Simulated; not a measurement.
# Magnetic state of HoTiSi from several starts, part 2 of 2

Wanted: the moments of HoTiSi and the energy of each order that was tried.

Plane-wave spin-polarised DFT; first run at r²SCAN with U = 3 eV on Ho f; each input names its own settings.

So far, largest site moment (μB): step 2 (start 1: ferro ++) 4.19.

In doubt: a part-filled 4f shell, where there is one, can sit in one of many states (steps 5, 6), so energies may not be the lowest and differences between runs may mislead.

## 3. Order 2, typed as antiferro +−

Level of this step: r²SCAN with U = 3 eV on Ho f; plane-wave spin-polarised DFT, collinear, default PAW files, self-consistent single point.

Now an order with opposed moments, at the same cutoff and smearing.

The input, input.yaml:

```yaml
crystal:
  lattice:
    - [4.00260871, 0.0, 0.0]
    - [0.0, 4.00260871, 0.0]
    - [0.0, 0.0, 7.60590506]
  atoms:
    - { symbol: Ho, position: [0.0, 0.5, 0.34805854], spin: 4.0 }
    - { symbol: Ho, position: [0.5, 0.0, 0.65194146], spin: -4.0 }
    - { symbol: Ti, position: [0.0, 0.0, 0.0] }
    - { symbol: Ti, position: [0.5, 0.5, 0.0] }
    - { symbol: Si, position: [0.0, 0.5, 0.76082744] }
    - { symbol: Si, position: [0.5, 0.0, 0.23917256] }
magnetization:
  spin_polarized: true
kpoints:
  mp_grid: { grid: [12, 12, 6] }
hamiltonian:
  xc: r2scan
  hubbard: { sites: [{ species: Ho, l: f, u_eff: 3.0 }] }
scf:
  occupations: { method: fermi_dirac, width: 0.05 }
  lower_state_search: "off"
checkpoint:
  write: ground.run
  compress: false
  write_wavefunctions: false
  write_every: 100000
```

Run with:

```
$ dft run input.yaml --threads 4 --pin off --max-ram 8192MiB --backend cpu --events-out ev --progress --plain --runs-dir out
```

Numbers of over 12 decimals in the logs are rounded to 6 here.

The program printed:

```text
Ho: projections on atomic orbitals take those of the free atom [Kr 4d10] 4f11 5s2 5p6 5d0 6s2, of charge +0.00 (hamiltonian.pseudopotentials.projection_atoms); the dataset's partial waves leave at most 4.5e-4 of an orbital's norm unspanned inside its sphere
Ti: projections on atomic orbitals take those of the free atom [Ne] 3s2 3p6 3d2 4s2, of charge +0.00 (hamiltonian.pseudopotentials.projection_atoms); the dataset's partial waves leave at most 4.1e-7 of an orbital's norm unspanned inside its sphere
Si: projections on atomic orbitals take those of the free atom [Ne] 3s2 3p2, of charge +0.00 (hamiltonian.pseudopotentials.projection_atoms); the dataset's partial waves leave at most 6.1e-8 of an orbital's norm unspanned inside its sphere
Engine: dft, aarch64-unknown-linux-gnu
Pseudopotentials: kind: paw
Pseudopotential: Ho, paw, valence charge 21, recommended cutoff 500 eV (meta_gga), Ho.paw
Pseudopotential: Ti, paw, valence charge 12, recommended cutoff 500 eV (meta_gga), Ti.paw
Pseudopotential: Si, paw, valence charge 4, recommended cutoff 500 eV (meta_gga), Si.paw
Functional definition: r2SCAN
  parameter k0 = 0.174
  parameter k1 = 0.065
  parameter a1 = 4.9479
  exchange = r2scan_x(k0 = k0, k1 = k1, a1 = a1)
  correlation = r2scan_c
Crystal: 6 atoms, lattice volume = 121.853 Å³
Basis set: ecut = 500 eV, 3099 PW (Γ), exchange–correlation on 120×120×240 points (64 copies of the dense FFT grid, shifted against one another)
Bands: 50, of which v1, the nominal top of the filled ones, is band 37 counted from 1 (36 counted from 0)
Symmetry: 8 space group operations
Space group: P4mm (ITA 99), of the structure as read, at distance tolerance 5.0e-5 Å
Magnetic group: BNS 129.413 (UNI 1073), of the structure as read, at distance tolerance 5.0e-5 Å
k-points: 112 of 864 (time reversal used)
Non-local potential: Ho, projectors of the file, l = 0: 3, l = 1: 2, l = 2: 2, l = 3: 3
Non-local potential: Ti, projectors of the file, l = 0: 3, l = 1: 2, l = 2: 3, l = 3: 1
Non-local potential: Si, projectors of the file, l = 0: 2, l = 1: 2, l = 2: 2
PAW form: soft (Blöchl's): semilocal exchange-correlation on the pseudo side does not see the compensation charge
PAW frozen core: Ho, regenerated for the run's functional (the file was generated under x = pbe(κ = 0.804, μ = 0.219515), c = pbe(β = 0.066725))
PAW frozen core: Ti, regenerated for the run's functional (the file was generated under x = pbe(κ = 0.804, μ = 0.219515), c = pbe(β = 0.066725))
PAW frozen core: Si, regenerated for the run's functional (the file was generated under x = pbe(κ = 0.804, μ = 0.219515), c = pbe(β = 0.066725))
PAW one-centre angular grid: Ho, 2702 points (default); XC on 160 Gauss nodes
PAW one-centre angular grid: Ti, 590 points (default); XC on 160 Gauss nodes
PAW one-centre angular grid: Si, 302 points (default); XC on 160 Gauss nodes
[...]
SCF iter   3: F=-28804.801350 eV  HF=-28934.853909 eV  |F-HF|=1.30e2  |Δ(HF+E_count)|=    7.69e1  Δρ=2.32e-1 (↑2.32e-1 ↓2.32e-1)  dr2=1.24e2  dr2_τ=4.38e-1  dr2_m=3.45e1  M=-0.000 μB ∫|m|=3.633 μB  β_m=0.30  ethr=3.10e-3  ⟨swp⟩=6.0  Hψ=36832  notcnv=0  defer=1023  κ⁻¹=7.7e-4(r=2)
SCF iter   4: F=-28933.151830 eV  HF=-28939.001868 eV  |F-HF|=5.85e0  |Δ(HF+E_count)|=    4.15e0  Δρ=6.02e-2 (↑6.02e-2 ↓5.96e-2)  dr2=1.32e1  dr2_τ=1.19e-1  dr2_m=8.00e-1  M=0.007 μB ∫|m|=6.165 μB  β_m=0.30  ethr=3.10e-3  ⟨swp⟩=4.0  Hψ=26786  notcnv=0  defer=492  κ⁻¹=1.5e-4(r=3)
SCF iter   5: F=-28909.273962 eV  HF=-28944.694371 eV  |F-HF|=3.54e1  |Δ(HF+E_count)|=    5.69e0  Δρ=1.06e-1 (↑1.06e-1 ↓8.76e-2)  dr2=3.60e1  dr2_τ=4.98e-2  dr2_m=2.17e0  M=0.238 μB ∫|m|=5.419 μB  β_m=0.30  ethr=3.10e-3  ⟨swp⟩=2.4  Hψ=24395  notcnv=0  defer=473  κ⁻¹=1.4e-4(r=4)
SCF iter   6: F=-28937.354076 eV  HF=-28947.569160 eV  |F-HF|=1.02e1  |Δ(HF+E_count)|=    2.87e0  Δρ=7.02e-2 (↑7.02e-2 ↓5.43e-2)  dr2=1.34e1  dr2_τ=4.87e-2  dr2_m=8.63e-1  M=0.744 μB ∫|m|=6.522 μB  β_m=0.30  ethr=3.10e-3  ⟨swp⟩=3.0  Hψ=23127  notcnv=0  defer=474  κ⁻¹=6.7e-5(r=5)
SCF iter   7: F=-28943.766055 eV  HF=-28950.110313 eV  |F-HF|=6.34e0  |Δ(HF+E_count)|=    2.54e0  Δρ=7.39e-2 (↑6.79e-2 ↓7.39e-2)  dr2=1.10e1  dr2_τ=4.30e-2  dr2_m=4.30e0  M=0.148 μB ∫|m|=8.150 μB  β_m=1.00  ethr=3.10e-3  ⟨swp⟩=5.1  Hψ=25963  notcnv=0  defer=412  κ⁻¹=4.6e-5(r=6)
SCF iter   8: F=-28850.505177 eV  HF=-28953.144927 eV  |F-HF|=1.03e2  |Δ(HF+E_count)|=    3.03e0  Δρ=1.86e-1 (↑9.20e-2 ↓1.86e-1)  dr2=9.64e1  dr2_τ=9.07e-2  dr2_m=7.35e0  M=1.234 μB ∫|m|=10.454 μB  β_m=1.00  ethr=3.10e-3  ⟨swp⟩=5.3  Hψ=32835  notcnv=0  defer=911  κ⁻¹=1.2e-5(r=7)
SCF iter   9: F=-28788.064012 eV  HF=-28951.729328 eV  |F-HF|=1.64e2  |Δ(HF+E_count)|=    1.42e0  Δρ=1.94e-1 (↑1.37e-1 ↓1.94e-1)  dr2=1.54e2  dr2_τ=2.51e-1  dr2_m=2.49e0  M=1.889 μB ∫|m|=11.874 μB  β_m=1.00  ethr=3.10e-3  ⟨swp⟩=4.5  Hψ=26118  notcnv=0  defer=710  κ⁻¹=1.2e-5(r=8)
[...]
spin-set hold released at iteration 16 (site moments' squared step at or under half its running peak, from the soft ceiling on): the magnetisation degrees of freedom join the quasi-Newton model from the next iteration; the mixer history was flushed
[...]
SCF iter  40: F=-28954.632475 eV  HF=-28954.631748 eV  |F-HF|=7.28e-4  |Δ(HF+E_count)|=   2.17e-4  Δρ=6.04e-4 (↑4.49e-4 ↓6.04e-4)  dr2=3.31e-4  dr2_τ=1.82e-5  dr2_m=2.93e-4  M=0.595 μB ∫|m|=8.831 μB  β_m=1.20  ethr=2.67e-7  ⟨swp⟩=2.0  Hψ=15130  notcnv=0  defer=579  κ⁻¹=2.0e-4(r=8)
SCF iter  41: F=-28954.632379 eV  HF=-28954.631689 eV  |F-HF|=6.89e-4  |Δ(HF+E_count)|=   5.85e-5  Δρ=5.89e-4 (↑4.38e-4 ↓5.89e-4)  dr2=3.02e-4  dr2_τ=1.72e-5  dr2_m=2.77e-4  M=0.602 μB ∫|m|=8.832 μB  β_m=1.20  ethr=2.67e-7  ⟨swp⟩=1.2  Hψ=11713  notcnv=0  defer=579  κ⁻¹=4.1e-5(r=8)
SCF iter  42: F=-28954.631919 eV  HF=-28954.631174 eV  |F-HF|=7.45e-4  |Δ(HF+E_count)|=   5.15e-4  Δρ=4.59e-4 (↑3.93e-4 ↓4.59e-4)  dr2=1.46e-4  dr2_τ=1.18e-5  dr2_m=1.85e-4  M=0.644 μB ∫|m|=8.851 μB  β_m=1.20  ethr=2.67e-7  ⟨swp⟩=2.6  Hψ=18421  notcnv=0  defer=579  κ⁻¹=5.0e-5(r=8)
SCF iter  43: F=-28954.631921 eV  HF=-28954.631170 eV  |F-HF|=7.51e-4  |Δ(HF+E_count)|=   4.03e-6  Δρ=4.67e-4 (↑3.93e-4 ↓4.67e-4)  dr2=1.57e-4  dr2_τ=1.19e-5  dr2_m=1.89e-4  M=0.643 μB ∫|m|=8.850 μB  β_m=1.20  ethr=1.98e-7  ⟨swp⟩=1.1  Hψ=11623  notcnv=0  defer=581  κ⁻¹=2.2e-4(r=8)
Error: SIGTERM received: cancelled by the caller after 43 completed SCF iterations
```

Run time: 4.8 min. Hardware: 4 threads of Arm Neoverse V2, shared host; peak memory 1.9 GiB.

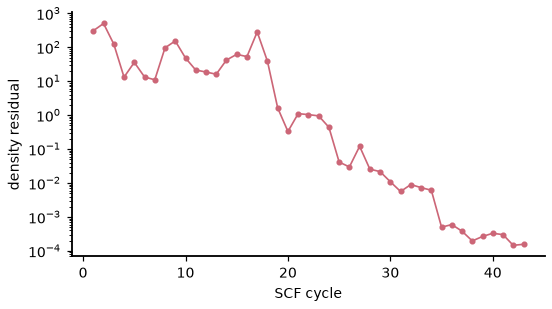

Residual by cycle in this run.

The run was cut off at its time limit.

After 43 cycles the residual stands at 1.6e-4.

The program's message: “Error: SIGTERM received: cancelled by the caller after 43 completed SCF iterations”

## 4. Run 3 (antiferro q=(0,1/2,0) +−+−)

Wavevectors q are in fractions of the reciprocal vectors of the first cell as typed.

This order needs a doubled cell of 12 atoms.

input.yaml, the sections that differ from step 3:

```yaml
crystal:
  lattice:
    - [4.00260871, 0.0, 0.0]
    - [0.0, 8.00521742, 0.0]
    - [0.0, 0.0, 7.60590506]
  atoms:
    - { symbol: Ho, position: [0.0, 0.25, 0.34805854], spin: 4.0 }
    - { symbol: Ho, position: [0.0, 0.75, 0.34805854], spin: -4.0 }
    - { symbol: Ho, position: [0.5, 0.0, 0.65194146], spin: 4.0 }
    - { symbol: Ho, position: [0.5, 0.5, 0.65194146], spin: -4.0 }
    - { symbol: Ti, position: [0.0, 0.0, 0.0] }
    - { symbol: Ti, position: [0.0, 0.5, 0.0] }
    - { symbol: Ti, position: [0.5, 0.25, 0.0] }
    - { symbol: Ti, position: [0.5, 0.75, 0.0] }
    - { symbol: Si, position: [0.0, 0.25, 0.76082744] }
    - { symbol: Si, position: [0.0, 0.75, 0.76082744] }
    - { symbol: Si, position: [0.5, 0.0, 0.23917256] }
    - { symbol: Si, position: [0.5, 0.5, 0.23917256] }
kpoints:
  mp_grid: { grid: [12, 6, 6] }
# magnetization, hamiltonian, scf, checkpoint: as in step 3
```

The program printed:

```text
Ho: projections on atomic orbitals take those of the free atom [Kr 4d10] 4f11 5s2 5p6 5d0 6s2, of charge +0.00 (hamiltonian.pseudopotentials.projection_atoms); the dataset's partial waves leave at most 4.5e-4 of an orbital's norm unspanned inside its sphere
Ti: projections on atomic orbitals take those of the free atom [Ne] 3s2 3p6 3d2 4s2, of charge +0.00 (hamiltonian.pseudopotentials.projection_atoms); the dataset's partial waves leave at most 4.1e-7 of an orbital's norm unspanned inside its sphere
[...]
SCF iter  33: F=-57908.185153 eV  HF=-57908.686782 eV  |F-HF|=5.02e-1  |Δ(HF+E_count)|=   3.15e-1  Δρ=1.40e-2 (↑1.40e-2 ↓1.40e-2)  dr2=9.89e-1  dr2_τ=1.31e-3  dr2_m=2.30e-1  M=0.000 μB ∫|m|=17.930 μB  β_m=0.30  ethr=1.53e-4  ⟨swp⟩=3.2  Hψ=18538  notcnv=0  defer=1687  κ⁻¹=2.3e-6(r=8)
SCF iter  34: F=-57908.796768 eV  HF=-57909.047548 eV  |F-HF|=2.51e-1  |Δ(HF+E_count)|=   3.61e-1  Δρ=1.02e-2 (↑1.02e-2 ↓1.02e-2)  dr2=5.31e-1  dr2_τ=9.77e-4  dr2_m=1.24e-1  M=0.000 μB ∫|m|=18.367 μB  β_m=0.30  ethr=1.53e-4  ⟨swp⟩=5.2  Hψ=40273  notcnv=0  defer=1663  κ⁻¹=2.0e-6(r=8)
Error: SIGTERM received: cancelled by the caller after 34 completed SCF iterations
```

Elapsed: 4.7 min, on 4 threads; peak memory 6.5 GiB.

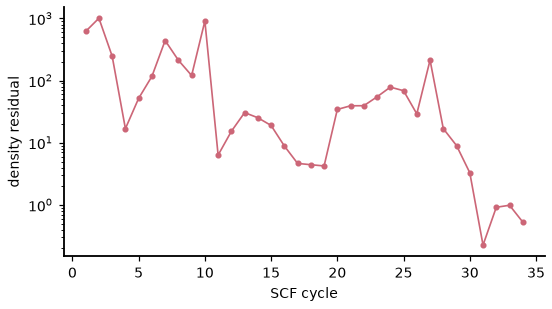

Residual by cycle in this run.

The run was cut off at its time limit.

After 34 cycles the residual stands at 0.53.

The program's message: “Error: SIGTERM received: cancelled by the caller after 34 completed SCF iterations”

## 5. Run 4 (antiferro q=(0,0,1/2) +−+−)

The density is converged from the given moments; the state reached depends on that start.

The cell is doubled to 12 atoms to hold this order.

input.yaml, the sections that differ from step 4:

```yaml
crystal:
  lattice:
    - [4.00260871, 0.0, 0.0]
    - [0.0, 4.00260871, 0.0]
    - [0.0, 0.0, 15.21181012]
  atoms:
    - { symbol: Ho, position: [0.0, 0.5, 0.17402927], spin: 4.0 }
    - { symbol: Ho, position: [0.0, 0.5, 0.67402927], spin: -4.0 }
    - { symbol: Ho, position: [0.5, 0.0, 0.32597073], spin: 4.0 }
    - { symbol: Ho, position: [0.5, 0.0, 0.82597073], spin: -4.0 }
    - { symbol: Ti, position: [0.0, 0.0, 0.0] }
    - { symbol: Ti, position: [0.0, 0.0, 0.5] }
    - { symbol: Ti, position: [0.5, 0.5, 0.0] }
    - { symbol: Ti, position: [0.5, 0.5, 0.5] }
    - { symbol: Si, position: [0.0, 0.5, 0.38041372] }
    - { symbol: Si, position: [0.0, 0.5, 0.88041372] }
    - { symbol: Si, position: [0.5, 0.0, 0.11958628] }
    - { symbol: Si, position: [0.5, 0.0, 0.61958628] }
kpoints:
  mp_grid: { grid: [12, 12, 3] }
# magnetization, hamiltonian, scf, checkpoint: as in step 4
```

The program printed:

```text
[...]
Crystal: 12 atoms, lattice volume = 243.707 Å³
Basis set: ecut = 500 eV, 6183 PW (Γ), exchange–correlation on 120×120×480 points (64 copies of the dense FFT grid, shifted against one another)
Bands: 99, of which v1, the nominal top of the filled ones, is band 74 counted from 1 (73 counted from 0)
Symmetry: 16 space group operations
[...]
k-points: 56 of 432
[...]
Free energy (F): -57909.531209 eV
[...]
Internal energy: -57909.440901 eV  (E = F + TS)
E sigma→0 (E₀):  -57909.486055 eV
Entropy (-TS):   -0.090308 eV (-7.526 meV/atom)
Fermi energy:    12.444551 eV
[...]
Occupation matrices written to <dir>
[key lines of the parts left out:]
SCF converged after 25 iterations
Magnetization: 0.0000 μB (74.0000 up, 74.0000 down)
```

Wall time 1.9 min (4 threads); peak memory 3.5 GiB; 7.5 min of CPU time.

The run ends antiferromagnetic, with moments up to 4.22 μB, 20.0 meV an atom above the first run in free energy.

## 6. Run 5 (antiferro q=(1/2,1/2,0) +−+−)

The density is converged from the given moments; the state reached depends on that start.

The cell is doubled to 12 atoms to hold this order.

This run holds the same structure in another cell (a 4.003 → 8.005 Å, b 4.003 → 5.661 Å, c 15.212 → 7.606 Å, γ 90.0 → 45.0°).

input.yaml, the sections that differ from step 5:

```yaml
crystal:
  lattice:
    - [8.00521742, 0.0, 0.0]
    - [4.00260871, 4.00260871, 0.0]
    - [0.0, 0.0, 7.60590506]
  atoms:
    - { symbol: Ho, position: [0.75, 0.5, 0.34805854], spin: 4.0 }
    - { symbol: Ho, position: [0.25, 0.5, 0.34805854], spin: -4.0 }
    - { symbol: Ho, position: [0.25, 0.0, 0.65194146], spin: 4.0 }
    - { symbol: Ho, position: [0.75, 0.0, 0.65194146], spin: -4.0 }
    - { symbol: Ti, position: [0.0, 0.0, 0.0] }
    - { symbol: Ti, position: [0.5, 0.0, 0.0] }
    - { symbol: Ti, position: [0.0, 0.5, 0.0] }
    - { symbol: Ti, position: [0.5, 0.5, 0.0] }
    - { symbol: Si, position: [0.75, 0.5, 0.76082744] }
    - { symbol: Si, position: [0.25, 0.5, 0.76082744] }
    - { symbol: Si, position: [0.25, 0.0, 0.23917256] }
    - { symbol: Si, position: [0.75, 0.0, 0.23917256] }
kpoints:
  mp_grid: { grid: [6, 12, 6] }
# magnetization, hamiltonian, scf, checkpoint: as in step 5
```

The program printed:

```text
[...]
Crystal: 12 atoms, lattice volume = 243.707 Å³
Basis set: ecut = 500 eV, 6191 PW (Γ), exchange–correlation on 240×180×240 points (64 copies of the dense FFT grid, shifted against one another)
Bands: 99, of which v1, the nominal top of the filled ones, is band 74 counted from 1 (73 counted from 0)
Symmetry: 8 space group operations
[...]
k-points: 100 of 432
[...]
Free energy (F): -57909.245496 eV
[...]
Internal energy: -57909.153052 eV  (E = F + TS)
E sigma→0 (E₀):  -57909.199274 eV
Entropy (-TS):   -0.092444 eV (-7.704 meV/atom)
Fermi energy:    12.463023 eV
[...]
Occupation matrices written to <dir>
[key lines of the parts left out:]
SCF converged after 31 iterations
Magnetization: 0.0000 μB (74.0000 up, 74.0000 down)
```

Wall time 4.3 min (4 threads); peak memory 5.3 GiB.

The run ends antiferromagnetic, with moments up to 4.09 μB, 43.8 meV an atom above the first run in free energy.

## 7. The states side by side

Lowest of the starts tried; no proof of the ground state. Ranking, by row:

```csv
typed order,final state,order kept,energy over the lowest (meV an atom),energy (meV a magnetic atom),largest moment (μB),net moment (μB a cell),atoms
ferro ++,ferromagnetic,yes,0,0,4.195,7.172,6
"antiferro q=(0,0,1/2) +-+-",antiferromagnetic,yes,20.02,60.07,4.215,0,12
"antiferro q=(1/2,1/2,0) +-+-",antiferromagnetic,yes,43.83,131.5,4.085,0,12
```

## 8. Outcome

```json
{
  "lowest state found": "ferromagnetic (typed ferro ++)",
  "largest site moment in that state": "4.19 μB",
  "net moment a cell in that state": "7.17 μB",
  "next state": "antiferromagnetic, 60.1 meV a magnetic atom higher"
}
```

Of the runs that finished, the ferromagnetic state from the start «ferro ++» lies lowest, with moments up to 4.19 μB, 60 meV a magnetic atom below the next, an antiferromagnetic state. The moments on Ho change by no more than 4 % between the orders, so they keep their size. Not in the ranking, since the run did not finish: «antiferro +−» and «antiferro q=(0,1/2,0) +−+−».

**Limits.** Only free energies at a smearing of 0.05 eV are compared; with states at the Fermi level the differences shift at zero width. Only 3 distinct end states were reached, which is no proof of the ground state: further patterns and wavevectors are not in the ranking. The cell is a computed entry of a database, at its computed volume; whether it is the phase that this substance takes at low temperature was not checked, so the results belong to this structure alone. The program's own search for lower states was off in the run that this rests on. Open f shells have many stationary orbital fillings and no spin–orbit coupling acts here, so the state need not be the lowest and spin-only moments miss the orbital part.

[Logs and program files are shortened in this print: banners, set-up blocks, solver, clock and traceback lines can be left out without a mark of their own.]

[Logs are printed without paths, hosts, clocks, repeated set-up lines and the standing remarks that a program may print on its own settings, such as how far it seeks lower states.]

[Hosts, paths, dates, database ids (printed as entryN), source tags and the programs' standing remarks are cut or masked in the printed files.]

[Where a cell is said to come from a database of computed structures, the database is the Materials Project.]
